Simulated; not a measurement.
KNdS₂

Input

```
crystal:
  lattice:
    - [2.0388125681, 1.177108985, 7.1508479822]
    - [-2.0388125681, 1.177108985, 7.1508479822]
    - [0.0, -2.35421797, 7.1508479822]
  atoms:
    - { symbol: Nd, position: [0.5, 0.5, 0.5], spin: 3.0 }
    - { symbol: K, position: [0.0, 0.0, 0.0] }
    - { symbol: S, position: [0.76405, 0.76405, 0.76405] }
    - { symbol: S, position: [0.23595, 0.23595, 0.23595] }
hamiltonian:
  xc: pbe
  pseudopotentials: { kind: paw }
magnetization:
  spin_polarized: true
kpoints:
  mp_grid: { grid: [8, 8, 8] }
scf:
  occupations: { method: fermi_dirac, width: 0.05 }
output:
  forces: true
  stress: true
  eigenvalues: true
  write_density: true
  write_potential: true
  elf: true
  volumetric_format: npy
```

Run with:

```sh
dft run input.yaml --threads 2 --pin off --max-ram 5120MiB --backend cpu --events-out ev --progress --plain --runs-dir out
```

Below, planes, directions and counts refer to the conventional cell (a = 4.08 Å, b = 4.08 Å, c = 21.45 Å, α = 90.00°, β = 90.00°, γ = 120.00°).

Space group R-3m; computed pressure about 4 GPa in this cell; the SCF solution may not be the lowest one; no Hubbard U on the f states and no spin–orbit coupling; the program warned that an open shell was started evenly filled; spin-polarised.

The calculation used Kohn-Sham DFT of a periodic cell, PBE, built-in PAW.

The density is the valence pseudo-density of a PAW calculation; it isn't the true density close to the nuclei.

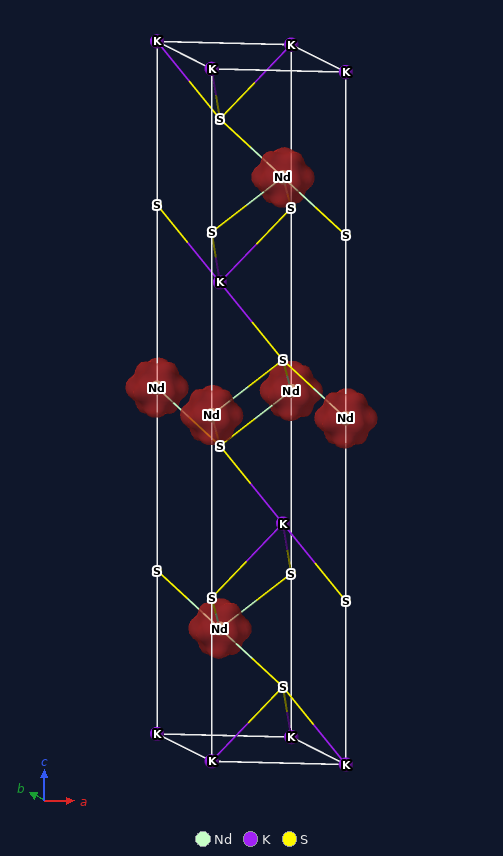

Figure 1. Isosurfaces of the magnetisation density (up minus down) at +0.2 (red) and −0.2 e/Å³ (blue), seen slightly off an axis. Sticks mark near contacts.

Question: Describe the spin distribution.

Answer: The spin density sits on Nd: +3.0 μB (×3) in one cell of 12 atoms, with smaller moments on S (up to −0.05 μB): parallel moments, as they must be, since the calculation's own cell holds one magnetic site. The cell of the calculation (4 atoms) carries 3.0 μB of net spin moment. Only one sign reaches the isovalue.

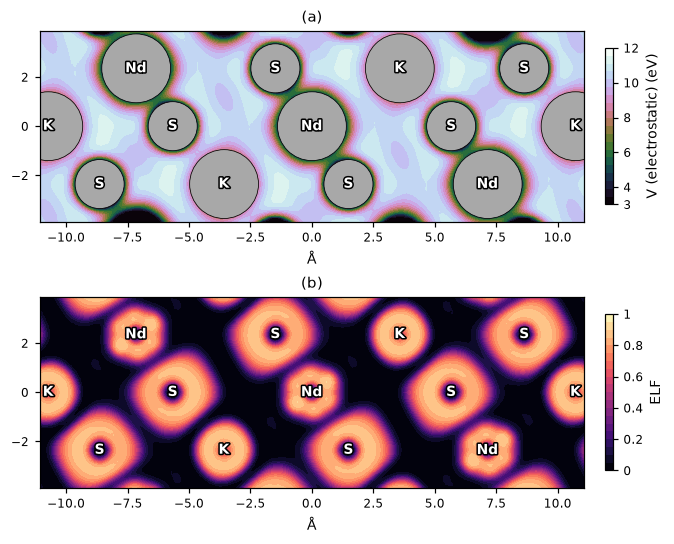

Figure 2. (a) electrostatic potential (local pseudopotential plus Hartree) felt by an electron; (b) electron localisation function on the (110) plane of the conventional cell. Grey discs cover the atomic cores in the potential map.

Question: What does the map show?

Answer: Atoms in the plane: Nd, K and S.
Nd–S (2.78 Å): the ELF peaks at about 0.85 in the valence shell of S, 0.8 Å from its nucleus, and drops to about 0.20 between the two atoms (no localised pair shows between them).
K–S (3.15 Å): the ELF peaks at about 0.85 in the valence shell of S, 0.9 Å from its nucleus, and drops to about 0.05 between the two atoms: a largely ionic contact.
The features right at Nd and K lie inside the PAW spheres, where the map follows smoothed inner orbitals and isn't to be read closely.
Outside the cores the potential energy rises away from the atoms and is highest about 1.9 Å from the nearest atoms; its zero is arbitrary.

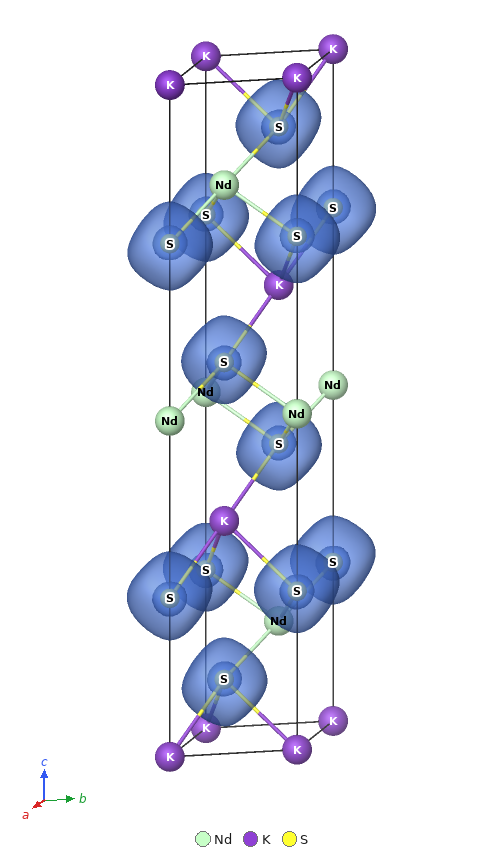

Figure 3. Isosurface of the electron localisation function at 0.7 (blue), seen slightly off an axis. Only the valence region is drawn (cores and ρ < 0.01 e/Å³ removed). Sticks mark near contacts.

Question: Identify the bonds, lone pairs and shells in this picture.

Answer: The ELF exceeds this value in six regions wrapped around S (the valence shell of each), counted in one cell of 12 atoms. Regions shared between cells count once.

Run time: the PBE single point behind this (4 atoms in its input) took 20 s on 2 threads of AMD EPYC 7B13 (Zen 3), with a peak memory of 0.6 GiB. The host was shared, and the program was a development build.
